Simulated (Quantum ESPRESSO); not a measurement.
# How the atoms of H₂ vibrate

H₂, orthorhombic, space group Cmce (No. 64), with a = 4.002 Å, b = 3.850 Å and c = 3.899 Å. Drawn are three of the zone-centre modes. The arrows give direction and relative size of each atom's displacement. Modes computed with LDA in Quantum ESPRESSO (a plane-wave cutoff of 1007 eV and 8 × 8 × 6 k-points), at the computed lattice constants.

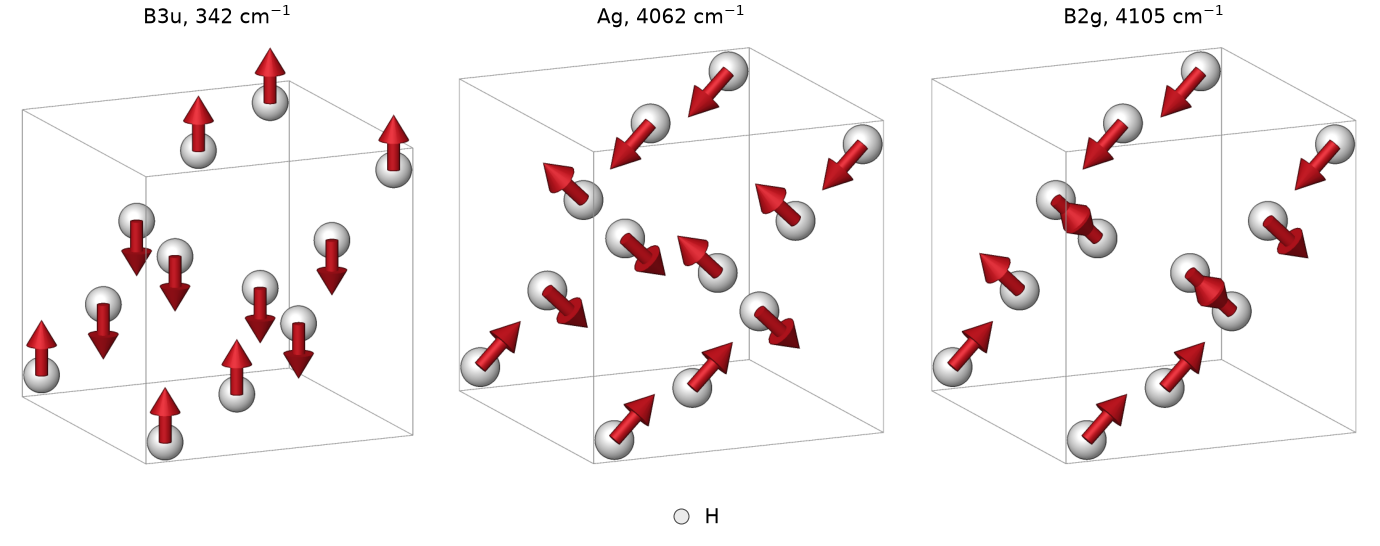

The B3u mode at 342 cm⁻¹. It absorbs infrared light. The Ag mode at 4062 cm⁻¹. It is seen in Raman scattering. The B2g mode at 4105 cm⁻¹. It is seen in Raman scattering.

The structure is taken as given: this run doesn't tell whether it is the form that the compound takes at room conditions.

Measured cost of this study's runs, whether or not they are used above (LDA, H, 4 atoms, k-mesh 8×8×6, cutoff 74 Ry), on shared hosts:

| program | run | hardware | wall time |
| --- | --- | --- | --- |
| Quantum ESPRESSO's pw.x | SCF | 2 MPI ranks of Intel Xeon Platinum 8375C at 2.90GHz (Ice Lake) | 4.7 s |
| Quantum ESPRESSO's ph.x | phonons by linear response | 2 MPI ranks of Intel Xeon Platinum 8375C at 2.90GHz (Ice Lake) | 2 min |
| Quantum ESPRESSO's dynmat.x | zone-centre modes, IR and Raman | 1 thread of Intel Xeon Platinum 8375C at 2.90GHz (Ice Lake) | 0.58 s |

Each time is that of one step. Some steps read the files of earlier runs, which need not all be listed here.

[This study's Quantum ESPRESSO runs used a patched development version (8.0dev).]
